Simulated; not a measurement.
# How the atoms sit in GaSb

GaSb in the tetragonal space group I4̄m2, a = 5.449 Å and c = 3.078 Å. The picture shows the structure after relaxing cell and atoms with PBEsol.

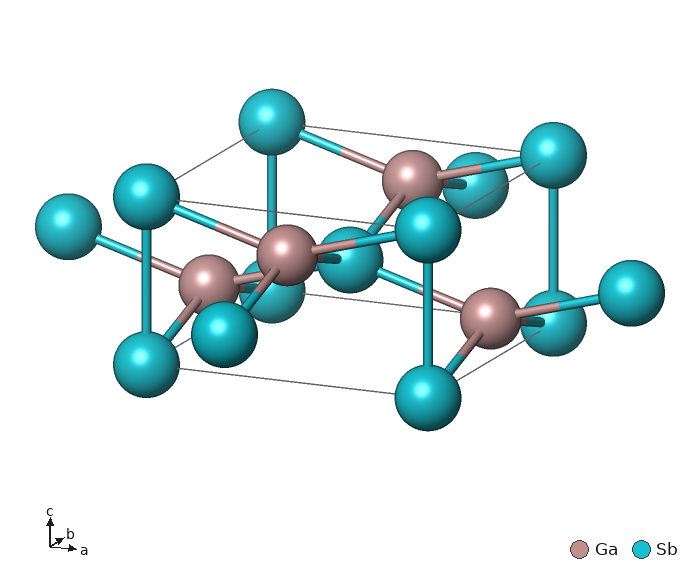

Thin lines mark the conventional cell. Atoms beyond the cell are drawn where they complete the neighbours of those inside.

Each Ga has four Sb neighbours, 2.83 Å away. Each Sb is bound to four Ga and two Sb. Taken together, the bonds run through the whole crystal in three dimensions.

The conventional cell holds 2 formula units in 91.4 Å³, which makes a density of 6.96 g/cm³. This is not the usual form of GaSb, which has the space group F4̄3m.

Measured cost: 18 s on 8 threads of AMD EPYC 9R14 (Zen 4), shared host (cell relaxation, PBEsol, GaSb, 2 atoms, k-mesh 18×18×18, cutoff 420 eV).
